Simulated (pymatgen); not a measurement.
# V₆Ga₅ seen with X-rays and with neutrons

V₆Ga₅ (space group P6₃/mmc, No. 194), with a = 8.417 Å and c = 5.089 Å (computed by DFT). The two patterns below are simulations from the same structure, for Mo Kα radiation (0.7107 Å) and neutrons of 2.52 Å (without magnetic scattering). The axis Q = 4π sin θ/λ doesn’t depend on the wavelength, so lines of the same planes stand at the same place.

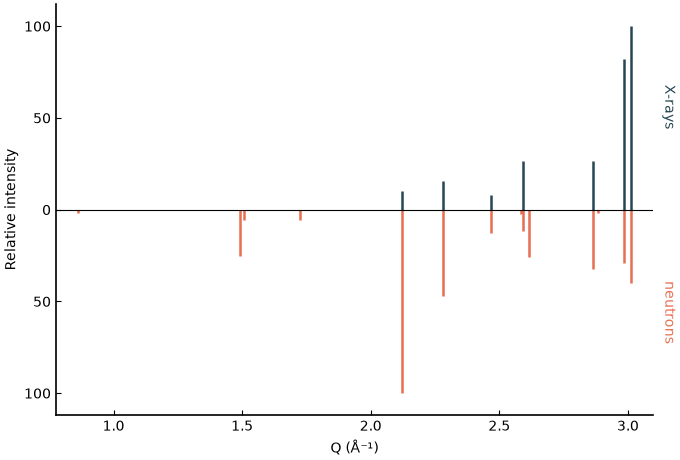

In the range that both cover, (202) (d = 2.086 Å) is the strongest line with X-rays and (201) (d = 2.963 Å) with neutrons. (201) goes from 10 % with X-rays to 100 % with neutrons. (202) goes from 100 % with X-rays to 40 % with neutrons. X-rays scatter from electrons, so Ga with 31 of them outweighs V with 23, and the atoms' scattering falls off towards high Q. Neutrons scatter from nuclei, without such a fall-off, and with scattering lengths that have nothing to do with the number of electrons: 7.3 fm for Ga and −0.4 fm for V. The negative sign of V means a phase opposite to that of the other nuclei. The X-ray pattern was computed with a B factor of 1.2 Å², the neutron pattern with the atoms at rest. Both patterns are scaled to their strongest line in the range shown; lines under about 2 % are missing. The run says nothing on whether this crystal structure is the stable one.

Run times and hardware (pymatgen, V6Ga5), all on 1 thread of AMD EPYC 9R45 (Zen 5), shared host:

| run | wall time |
| --- | --- |
| X-ray powder pattern | 1.2 s |
| neutron powder pattern | 1.2 s |
